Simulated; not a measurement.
**SnSe (Pnma): how G0W0 depends on its starting point**

One-shot GW is not self-consistent; how far does the start matter for SnSe (Pnma)?

Main program and level: unnamed code; G0W0 on several functionals, plane waves, PAW.

In doubt: masses and optical values from hybrid runs of this build are listed as unsure (step 4), which bears on the screening that GW takes from such a start.

**1. Starting point**

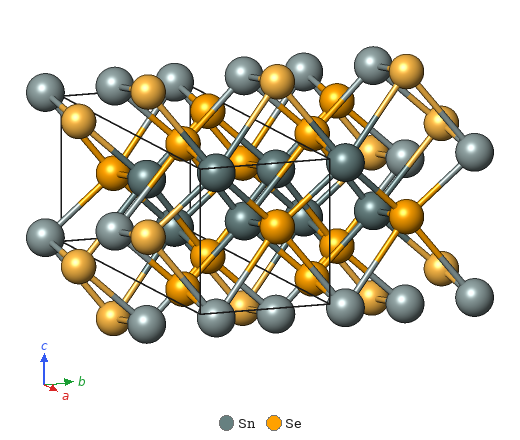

The starting structure, seen slightly off an axis (tin teal, selenium orange). 1×2×1 cells are drawn. Some periodic images of atoms are drawn too.

Geometry: measured lattice cell, ions relaxed with PBE; the structure entry is the Materials Project's. The runs that relaxed it are not among those shown. The default PAW set here is soft_2. Its files were made with PBE.

**2. G0W0 on LDA**

G0W0 replaces the xc potential by the self-energy, built once from these orbitals. Only a window of levels is corrected, while the sums run over the empty bands that the input names.

This step: G0W0 on LDA, plane waves, PAW.

The input, input.yaml:

```yaml
crystal:
  lattice:
    - [11.5022, 0.0, 0.0]
    - [0.0, 4.154, 0.0]
    - [0.0, 0.0, 4.4445]
  atoms:
    - { symbol: Sn, position: [0.6180906623, 0.75, 0.397535038] }
    - { symbol: Sn, position: [0.8819093377, 0.25, 0.897535038] }
    - { symbol: Sn, position: [0.3819093377, 0.25, 0.602464962] }
    - { symbol: Sn, position: [0.1180906623, 0.75, 0.102464962] }
    - { symbol: Se, position: [0.1433532693, 0.25, 0.5232051378] }
    - { symbol: Se, position: [0.6433532693, 0.25, 0.9767948622] }
    - { symbol: Se, position: [0.3566467307, 0.75, 0.0232051378] }
    - { symbol: Se, position: [0.8566467307, 0.75, 0.4767948622] }
kpoints:
  mp_grid: { grid: [2, 4, 4] }
hamiltonian:
  xc: lda
scf:
  occupations: { method: fixed }
gw:
  n_empty_bands: 453
  ecut_chi: 96
  qp_bands: [v2, c2]
  qp_kpoints: band_edges
  screening: { model: contour_deformation }
```

Command:

```bash
$ dft run input.yaml --threads 3 --pin off --max-ram 92160MiB --backend cuda --events-out ev --progress --plain --runs-dir out --devices 1 --max-vram 13GiB
```

Numbers of over 12 decimals in the logs are rounded to 6 here.

The log of the run:

```text
GPUs: using 1 of 1 available (devices: 1).
Engine: dft, x86_64-unknown-linux-gnu
Pseudopotentials: kind: paw
Pseudopotential: Sn, paw, valence charge 14, recommended cutoff 420 eV (normal), Sn.paw
Pseudopotential: Se, paw, valence charge 16, recommended cutoff 420 eV (normal), Se.paw
Functional definition: SPW92
  exchange = slater_x
  correlation = pw_c
device memory: the entry about to start is reckoned to put 3.7 GiB on a device that reports 64.9 GiB free (of which the cap on the GPU budget leaves the run 13.0 GiB)
GPU FFT provider: cuFFT
GPU libraries: cuBLAS 13.8.2, cuFFT 12.4.0, cuSOLVER 12.3.4
Crystal: 8 atoms, lattice volume = 212.359 Å³
Basis set: ecut = 420 eV, 4145 PW (Γ)
Bands: 72, of which v1, the nominal top of the filled ones, is band 60 counted from 1 (59 counted from 0)
Symmetry: 8 space group operations
Space group: Pnma (ITA 62), of the structure as read, at distance tolerance 6.0e-5 Å
k-points: 18 of 32
Non-local potential: Sn, projectors of the file, l = 0: 2, l = 1: 2, l = 2: 2, l = 3: 2
Non-local potential: Se, projectors of the file, l = 0: 2, l = 1: 2, l = 2: 3, l = 3: 1
PAW form: soft (Blöchl's): semilocal exchange-correlation on the pseudo side does not see the compensation charge
PAW frozen core: Sn, regenerated for the run's functional, and the local potential with it (the file was generated under x = pbe(κ = 0.804, μ = 0.219515), c = pbe(β = 0.066725))
PAW frozen core: Se, regenerated for the run's functional, and the local potential with it (the file was generated under x = pbe(κ = 0.804, μ = 0.219515), c = pbe(β = 0.066725))
PAW one-centre angular grid: Sn, 590 points (default); XC on 64 Gauss nodes
PAW one-centre angular grid: Se, 590 points (default); XC on 64 Gauss nodes
Initial density: superposition of atomic densities (neutral atoms: chi_scale 0, normalization atom), corrected by the library's trained network
Initial wavefunctions: pseudopotential atomic-orbital guess
GPU buffer pool allocated for 72000 grid points (all kernels)
GPU transforms: local potential and band sums: pruned to the plane-wave sphere, on 80×27×30
Functional: x = slater, c = lda
SCF iter   1: F=—  HF=-45054.593861 eV  |F-HF|=—  |Δ(HF+E_count)|=         —  Δρ=5.34e-3  dr2=3.90e-2  ethr=1.77e-3  ⟨swp⟩=5.1  Hψ=4051  notcnv=0  defer=171
preconditioner: auto → Resta (q_TF=auto, 2.481 Å⁻¹)  ε∞=2.9  [insulator: Δε(μ)=0.820 eV  Ē_g=16.599 eV  n_scr=56 (ndim 8)  ℏωp=22.8 eV  f_vac=0.001  ε∞_Penn≈2.9]
SCF iter   2: F=—  HF=-45054.575119 eV  |F-HF|=—  |Δ(HF+E_count)|=   1.87e-2  Δρ=2.65e-3  dr2=7.90e-3  ethr=3.25e-5  ⟨swp⟩=2.9  Hψ=2245  notcnv=0  defer=174
SCF iter   3: F=—  HF=-45054.572559 eV  |F-HF|=—  |Δ(HF+E_count)|=   2.56e-3  Δρ=4.64e-4  dr2=5.75e-4  ethr=6.58e-6  ⟨swp⟩=2.0  Hψ=1950  notcnv=0  defer=174
SCF iter   4: F=—  HF=-45054.572375 eV  |F-HF|=—  |Δ(HF+E_count)|=   1.83e-4  Δρ=1.73e-4  dr2=4.88e-5  ethr=4.79e-7  ⟨swp⟩=2.0  Hψ=2268  notcnv=0  defer=172
SCF iter   5: F=—  HF=-45054.572364 eV  |F-HF|=—  |Δ(HF+E_count)|=   1.17e-5  Δρ=2.61e-5  dr2=1.25e-6  ethr=4.06e-8  ⟨swp⟩=2.0  Hψ=2268  notcnv=0  defer=129
SCF iter   6: F=—  HF=-45054.572363 eV  |F-HF|=—  |Δ(HF+E_count)|=   3.11e-7  Δρ=1.18e-5  dr2=2.04e-7  ethr=8.33e-11  ⟨swp⟩=10.4  Hψ=6187  notcnv=0
SCF iter   7: F=-45054.572363 eV  HF=-45054.572363 eV  |F-HF|=7.23e-9  |Δ(HF+E_count)|=   1.45e-7  Δρ=2.66e-6  dr2=1.26e-8  ethr=8.33e-11  ⟨swp⟩=3.0  Hψ=3098  notcnv=0
SCF 1 converged in 7 iterations: F = -45054.572363 eV  dr2 = 1.26e-8
  greatest PAW one-centre occupation: 1.000 electrons in one spin orbital (limit 2), on the Se atom at site 7 (counted from 0), in its partial waves of l = 2
device memory: the entry about to start is reckoned to put 4.6 GiB (of the 4.7 GiB reckoned in all, the device holds 0.1 GiB already) on a device that reports 65.3 GiB free (of which the cap on the GPU budget leaves the run 12.9 GiB)
NSCF: frozen V_eff on 18 k-points
the band table was solved once the SCF had ended and its energy, with any forces and stress, was formed, with the checks that follow a solve (4957 applications of the Hamiltonian). They found nothing against the state; the energy, forces and stress were not computed again (output.eigenvalues in the input reference)
device memory: the entry about to start is reckoned to put 5.7 GiB on a device that reports 65.4 GiB free (of which the cap on the GPU budget leaves the run 13.0 GiB)
NSCF: frozen V_eff on 18 k-points
G₀W₀ screening: q 1/18
[... further progress lines ...]
SCF converged after 7 iterations
Free energy (F): -45054.572363 eV
Harris-Foulkes:  -45054.572363 eV  (|F-HF|=7.23e-9)
Internal energy: -45054.572363 eV  (E = F + TS)
E sigma→0 (E₀):  -45054.572363 eV
Fermi energy:    8.498996 eV
--- Per-component energies (eV) ---
  E_band       = -1912.801531
  E_kinetic    = 1222.221447
  E_local      = -13243.790799  (includes V_loc(G=0)·N_el)
  E_nonlocal   = -2470.018766
  E_hartree    = 6959.275704
  E_xc         = -1932.889572
  E_vxc        = -790.498532  (∫ρ·V_xc dr)
  E_paw        = -23276.661524  (= ΣΔE_a)
  E_vpaw       = -549.259390  (= ΣTr[D̂ρ^β])
  E_aug_tail   = -0.002393  (compensation charges beyond the density's cutoff)
  E_ewald      = -12323.275503
  E_core_change = 10.569042  (= ΣΔE_core)
  E_smearing   = -0.000000  (= −TS)
  E_closure    = 0.000000  (closes the sum)
  Σ components = -45054.572363   (vs F -45054.572363, Δ=0.00e0)
--- Band table (eV; the first three rows and the last of 18) ---
  k-point 0: bands = [... 56 lower, 7.2320, 7.5174, 8.0167, 8.2231, 9.3396, 11.5859, 11.8111, 11.8129, ... 8 higher]
  k-point 1: bands = [... 56 lower, 7.5427, 7.6278, 8.1796, 8.4271, 9.6355, 10.0742, 10.8913, 10.9294, ... 8 higher]
  k-point 2: bands = [... 56 lower, 7.9327, 7.9327, 8.4928, 8.4928, 9.9406, 9.9406, 10.3132, 10.3132, ... 8 higher]
  k-point 17: bands = [... 56 lower, 7.2005, 7.2005, 7.2005, 7.2005, 11.1525, 11.1525, 11.1525, 11.1525, ... 8 higher]
--- G₀W₀: contour deformation, 7 samples at zero and on the imaginary axis and 1 off it, 32 q-points, 453 empty bands' worth ---
  eigenvalues of the whole cell's RPA ε∞ on this k-mesh (on a slab, of 1 + 4πα/V) = 15.8923, 17.2216, 26.7659; static W/v taken at q = 0 is 0.052954
  bands read: the sum over 513 bands ends inside a degenerate multiplet in 14 slots, whose members it reads at an even weight; the widest, k=15: bands 513 to 516 (counted from 1) at 1/4 each
  gw.qp_kpoints: band_edges: 12 of 18 stored k-points solved, in 1 pass; an edge of the gap read off the rows below is read off those points alone
    valence top: of the k-points left out ik 5 came nearest to being solved in a further pass, in band 59 (counted from 1, as in the quasiparticle table): it holds the edge there only if its correction is more favourable than any solved in that band by at least 0.672 eV; those differ by 0.152 eV
    conduction bottom: of the k-points left out ik 7 came nearest to being solved in a further pass, in band 62 (counted from 1, as in the quasiparticle table): it holds the edge there only if its correction is more favourable than any solved in that band by at least 0.660 eV; those differ by 0.095 eV
    ik  band        ε_KS         Σx   Σc(E_QP)       V_xc       Z   E_QP_lin       E_QP  E_QP is
     0    59      8.0167   -16.1306     1.3451   -14.6899  0.7379     7.9208     7.9210  root
     0    60      8.2231   -16.4405     1.3013   -15.0603  0.7412     8.1441     8.1443  root
     0    61      9.3396    -8.6700    -3.2995   -12.2570  0.7713     9.6282     9.6270  root
     0    62     11.5859    -8.6404    -4.1825   -13.2022  0.7449    11.9695    11.9652  root
     1    59      8.1796   -16.4455     1.2536   -15.1177  0.7423     8.1054     8.1055  root
     1    60      8.4271   -15.8997     0.6764   -15.2317  0.7506     8.4354     8.4354  root
     1    61      9.6355    -8.7067    -3.4877   -12.5277  0.7694     9.9706     9.9688  root
     1    62     10.0742    -9.3249    -3.3119   -12.9593  0.7677    10.3984    10.3967  root
     2    59      8.4928   -14.9939     0.3327   -14.7009  0.7560     8.5325     8.5325  root
     2    60      8.4928   -14.9939     0.3327   -14.7009  0.7560     8.5325     8.5325  root
     2    61      9.9406    -9.6367    -3.2565   -13.2102  0.7681    10.2593    10.2577  root
     2    62      9.9406    -9.6367    -3.2565   -13.2102  0.7681    10.2593    10.2577  root
     3    59      8.0431   -16.5363     1.4080   -15.0250  0.7389     7.9395     7.9398  root
     3    60      8.3766   -15.8471     0.5217   -15.3549  0.7537     8.4060     8.4060  root
     3    61      9.6944    -9.1059    -3.2148   -12.6049  0.7683     9.9798     9.9786  root
     3    62      9.7527    -8.5794    -3.5469   -12.4604  0.7699    10.0889    10.0869  root
     4    59      7.9174   -15.4165     1.0496   -14.2848  0.7442     7.8352     7.8354  root
     4    60      8.1380   -15.8174     1.0227   -14.7271  0.7455     8.0703     8.0704  root
     4    61      9.5390    -9.4605    -3.3650   -13.1856  0.7706     9.9011     9.8991  root
     4    62     10.2118    -8.7031    -3.5881   -12.6256  0.7645    10.5483    10.5462  root
     6    59      7.9696   -15.7108     0.9595   -14.6790  0.7477     7.8972     7.8973  root
     6    60      7.9696   -15.7108     0.9595   -14.6790  0.7477     7.8972     7.8973  root
     6    61      9.6507    -8.4806    -3.3758   -12.1402  0.7704     9.9358     9.9345  root
     6    62      9.6507    -8.4806    -3.3758   -12.1402  0.7704     9.9358     9.9345  root
[...]
13    59      8.1879   -16.1019     1.0572   -14.9801  0.7451     8.1232     8.1233  root
    13    60      8.1879   -16.1019     1.0572   -14.9801  0.7451     8.1232     8.1233  root
    13    61     10.4204    -9.2757    -3.6534   -13.3016  0.7615    10.7960    10.7929  root
    13    62     10.4204    -9.2757    -3.6534   -13.3016  0.7615    10.7960    10.7929  root
    15    59      7.7270   -15.0263     0.8884   -14.0722  0.7466     7.6612     7.6613  root
    15    60      7.7270   -15.0263     0.8884   -14.0722  0.7466     7.6612     7.6613  root
    15    61     10.0864    -9.8262    -3.3761   -13.5333  0.7638    10.4194    10.4174  root
    15    62     10.0864    -9.8262    -3.3761   -13.5333  0.7638    10.4194    10.4174  root
```

It took 87 s on 1 × NVIDIA H100 80GB HBM3 (shared by 6 runs) with 3 threads of AMD EPYC 7R13 (Zen 3), shared host; peak memory 2.4 GiB.

In the SCF lines HF is the Harris–Foulkes energy and dr2 the Hartree energy of the density residual, in eV; the loop may stop once dr2 is under the threshold and the program's other checks hold. Hψ counts applications of the Hamiltonian.

Numbers from this step:

```yaml
bands_summed: 513
rpa_eps_infinity_on_this_mesh_eigenvalues: 15.89, 17.22, 26.77
plane_waves_in_the_screening_matrix: 459
q_points_in_the_mesh: 32
g0w0_gap_on_the_mesh: 1.079 eV
k_of_the_valence_top: -0.5, 0, -0.5
k_of_the_conduction_bottom: 0, 0, 0
starting_gap_on_the_mesh: 0.8406 eV
z_at_the_valence_top: 0.7559
z_at_the_conduction_bottom: 0.7713
least_direct_g0w0_gap_on_the_computed_points: 1.483 eV
```

The gap on the mesh goes from 0.84 eV to 1.08 eV, a correction of +0.24 eV. Between the two edge states, bare exchange in place of the xc potential would open the gap by 3.90 eV, and correlation takes back 3.66 eV.

**3. G0W0 on PBE**

One-shot GW remembers its start. Another functional's orbitals and levels show by how much.

This step: G0W0 on PBE, plane waves, PAW.

Changes to input.yaml since step 2:

```diff
@@ -17,3 +17,3 @@
 hamiltonian:
-  xc: lda
+  xc: pbe
 scf:
```

The log of the run:

```text
GPUs: using 1 of 1 available (devices: 1).
[...]
GPU FFT provider: cuFFT
GPU libraries: cuBLAS 13.8.2, cuFFT 12.4.0, cuSOLVER 12.3.4
Crystal: 8 atoms, lattice volume = 212.359 Å³
Basis set: ecut = 420 eV, 4145 PW (Γ)
Bands: 72, of which v1, the nominal top of the filled ones, is band 60 counted from 1 (59 counted from 0)
[... 1 set-up line as in the run before ...]
[...]
k-points: 18 of 32
[...]
GPU buffer pool allocated for 72000 grid points (all kernels)
[...]
SCF iter   1: F=—  HF=-45976.624265 eV  |F-HF|=—  |Δ(HF+E_count)|=         —  Δρ=1.28e-3  dr2=3.31e-3  ethr=1.77e-3  ⟨swp⟩=5.0  Hψ=4053  notcnv=0  defer=172
[...]
SCF iter   7: F=-45976.622191 eV  HF=-45976.622191 eV  |F-HF|=4.89e-9  |Δ(HF+E_count)|=   1.12e-7  Δρ=1.81e-6  dr2=5.81e-9  ethr=8.33e-11  ⟨swp⟩=3.2  Hψ=3041  notcnv=0
SCF 1 converged in 7 iterations: F = -45976.622191 eV  dr2 = 5.81e-9
[...]
NSCF: frozen V_eff on 18 k-points
[...]
G₀W₀ screening: q 1/18
[... further progress lines ...]
SCF converged after 7 iterations
Free energy (F): -45976.622191 eV
[...]
Internal energy: -45976.622191 eV  (E = F + TS)
E sigma→0 (E₀):  -45976.622191 eV
Fermi energy:    8.893116 eV
[...]
--- Band table (eV; the first three rows and the last of 18) ---
  k-point 0: bands = [... 56 lower, 7.5363, 7.8724, 8.3527, 8.5623, 9.7431, 11.9965, 12.1846, 12.1983, ... 8 higher]
  k-point 1: bands = [... 56 lower, 7.8917, 7.9871, 8.5166, 8.8009, 10.0499, 10.4823, 11.2792, 11.3446, ... 8 higher]
  k-point 2: bands = [... 56 lower, 8.3161, 8.3161, 8.8808, 8.8808, 10.3580, 10.3580, 10.7024, 10.7024, ... 8 higher]
  k-point 17: bands = [... 56 lower, 7.5325, 7.5325, 7.5325, 7.5325, 11.5405, 11.5405, 11.5405, 11.5405, ... 8 higher]
[...]
0    59      8.3527   -16.1447     1.4566   -14.3546  0.7396     8.0166     8.0192  root
     0    60      8.5623   -16.4050     1.3858   -14.7017  0.7430     8.2426     8.2447  root
     0    61      9.7431    -8.5584    -3.2384   -11.7799  0.7727     9.7263     9.7263  root
     0    62     11.9965    -8.5476    -4.0925   -12.7303  0.7467    12.0870    12.0868  root
     1    59      8.5166   -16.3565     1.3175   -14.7287  0.7443     8.2044     8.2063  root
     1    60      8.8009   -15.8818     0.7599   -14.8603  0.7525     8.5382     8.5393  root
     1    61     10.0499    -8.6304    -3.4133   -12.0694  0.7707    10.0757    10.0757  root
     1    62     10.4823    -9.1823    -3.2679   -12.4780  0.7694    10.5101    10.5101  root
[...]
15    59      8.0902   -14.9801     0.9776   -13.6688  0.7485     7.7540     7.7565  root
    15    60      8.0902   -14.9801     0.9776   -13.6688  0.7485     7.7540     7.7565  root
    15    61     10.4917    -9.7102    -3.3104   -13.0588  0.7654    10.5299    10.5298  root
    15    62     10.4917    -9.7102    -3.3104   -13.0588  0.7654    10.5299    10.5298  root
```

Elapsed: 41 s, on 1 × NVIDIA H100 80GB HBM3 (shared by 6 runs) with 3 threads; peak memory 2.5 GiB; 69 s of CPU time.

Numbers from this step:

- bands summed: 513
- RPA ε∞ on this mesh (eigenvalues): 15.44, 16.83, 25.18
- plane waves in the screening matrix: 459
- q-points in the mesh: 32
- G0W0 gap on the mesh: 1.072 eV
- k of the valence top: -0.5, 0, -0.5
- k of the conduction bottom: 0, 0, 0
- starting gap on the mesh: 0.8500 eV
- Z at the valence top: 0.7579
- Z at the conduction bottom: 0.7727
- least direct G0W0 gap on the computed points: 1.482 eV

Against the run with 2×4×4 mesh, 453 empty bands, screening to 96 eV on LDA, the gap moves by −0.007 eV.

**4. G0W0 on HSE06**

This step: G0W0 on HSE06, plane waves, PAW.

Changes to input.yaml since step 3:

```diff
@@ -17,3 +17,3 @@
 hamiltonian:
-  xc: pbe
+  xc: hse06
 scf:
```

The log of the run:

```text
GPUs: using 1 of 1 available (devices: 1).
[...]
davidson cushion auto → on  (no smearing: the cushion is to keep the highest requested band from converging to the state above it; pin scf.eigensolver.cushion to override)
[...]
GPU FFT provider: cuFFT
GPU libraries: cuBLAS 13.8.2, cuFFT 12.4.0, cuSOLVER 12.3.4
Crystal: 8 atoms, lattice volume = 212.359 Å³
Basis set: ecut = 420 eV, 4145 PW (Γ)
[...]
1    61     10.2293    -8.3471    -3.3975   -11.6953  0.7923    10.1800    10.1800  root
     1    62     10.6542    -8.7992    -3.3177   -12.0918  0.7918    10.6291    10.6291  root
[...]
15    59      7.7288   -14.9884     0.9340   -13.9687  0.7733     7.6430     7.6432  root
    15    60      7.7288   -14.9884     0.9340   -13.9687  0.7733     7.6430     7.6432  root
    15    61     10.6632    -9.2758    -3.3256   -12.5757  0.7882    10.6376    10.6375  root
    15    62     10.6632    -9.2758    -3.3256   -12.5757  0.7882    10.6376    10.6375  root
[key lines of the parts left out:]
Free energy (F): -45998.867724 eV
Fermi energy:    8.675014 eV
```

Wall time 2 min (1 × NVIDIA H100 80GB HBM3 (shared by 6 runs) with 3 threads); peak memory 3.1 GiB; 2.7 min of CPU time.

This step gave:

| Quantity | Value |
| --- | --- |
| bands summed | 513 |
| RPA ε∞ on this mesh (eigenvalues) | 12.19, 13.34, 16.70 |
| plane waves in the screening matrix | 459 |
| G0W0 gap on the mesh | 1.227 eV |
| k of the valence top | -0.5, 0, -0.5 |
| k of the conduction bottom | 0, 0, 0 |
| starting gap on the mesh | 1.194 eV |
| least direct G0W0 gap on the computed points | 1.671 eV |

Against the run with 2×4×4 mesh, 453 empty bands, screening to 96 eV on PBE, the gap moves by +0.15 eV, while the start moved by +0.34 eV.

**5. The starts together**

All on the 2×4×4 mesh with 453 empty bands and screening to 96 eV. Times are wall times on 1 × NVIDIA H100 80GB HBM3 (shared by 6 runs) with 3 threads of AMD EPYC 7R13 (Zen 3), shared host, good to a factor of about two.

```
start  starting gap (eV)  shift (eV)  G0W0 gap (eV)  RPA ε∞ (harmonic mean)  Z (valence, conduction)   time
  LDA               0.84       +0.24           1.08                   18.95               0.76, 0.77   87 s
  PBE               0.85       +0.22           1.07                   18.30               0.76, 0.77   41 s
HSE06               1.19       +0.03           1.23                   13.83               0.78, 0.79  2 min
```

The parts of the quasiparticle energy at the two band edges (eV; QP = start + Σx + Σc − Vxc):

```
  run               edge  start      Σx     Σc     Vxc     Z    QP
  LDA        valence top   8.50  -15.61   0.36  -15.30  0.76  8.55
  LDA  conduction bottom   9.34   -8.67  -3.30  -12.26  0.77  9.63
  PBE        valence top   8.89  -15.58   0.44  -14.90  0.76  8.65
  PBE  conduction bottom   9.74   -8.56  -3.24  -11.78  0.77  9.73
HSE06        valence top   8.68  -15.57   0.44  -15.05  0.78  8.59
HSE06  conduction bottom   9.87   -8.23  -3.26  -11.44  0.79  9.81
```

For a hybrid start, Vxc holds its share of exact exchange.

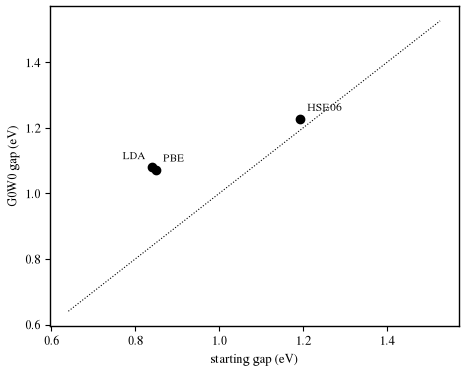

G0W0 gap against starting gap; on the dotted line the correction would vanish.

**6. Outcome**

```json
{"G0W0@LDA": "1.08 eV (start 0.84 eV)", "G0W0@PBE": "1.07 eV (start 0.85 eV)", "G0W0@HSE06": "1.23 eV (start 1.19 eV)", "known limits": "not at the basis limit; no spin-orbit coupling; coarse k mesh"}
```

**Reading.** The starting gaps span 0.35 eV and the G0W0 gaps 0.15 eV. Between LDA and HSE06, 0.15 eV of the 0.35 eV survives, 42 %. HSE06 screens less than LDA (ε∞ 13.83 against 18.95). Of the 0.15 eV by which its G0W0 gap is higher, the correlation part gives −0.04 eV, and exchange with the one-particle terms, which follow the orbitals, +0.19 eV. The smallest correction, +0.03 eV, is on HSE06, the start nearest to reproducing itself. Bands and cutoff are finite, so the gap is not at the basis limit. The miss can reach some tenths of an eV and take either sign; the mesh is an error of its own. The 2×4×4 mesh is coarse for this cell (its supercell is 17 Å along the shortest edge). The RPA ε∞ on it, from the LDA start, is 15.89, 17.22 and 26.77; such meshes misread the long-range screening, most where the gap is narrow. The many-body steps are scalar-relativistic: spin-orbit coupling is not in them.

[Paths, hosts, dates, memory and timing lines, banners, echoed tables and standing remarks are left out of the program output.]

[Logs are printed without paths, hosts, clocks, repeated set-up lines and the standing remarks that a program may print on its own settings, such as how far it seeks lower states.]

[Runs of the session that timed out or met a known fault of the program may be left out.]

[Cells called generated may have been cut or substituted from an entry of the Crystallography Open Database or the Materials Project.]

[Hosts, paths, dates, database ids (printed as entryN), source tags and the programs' standing remarks are cut or masked in the printed files.]
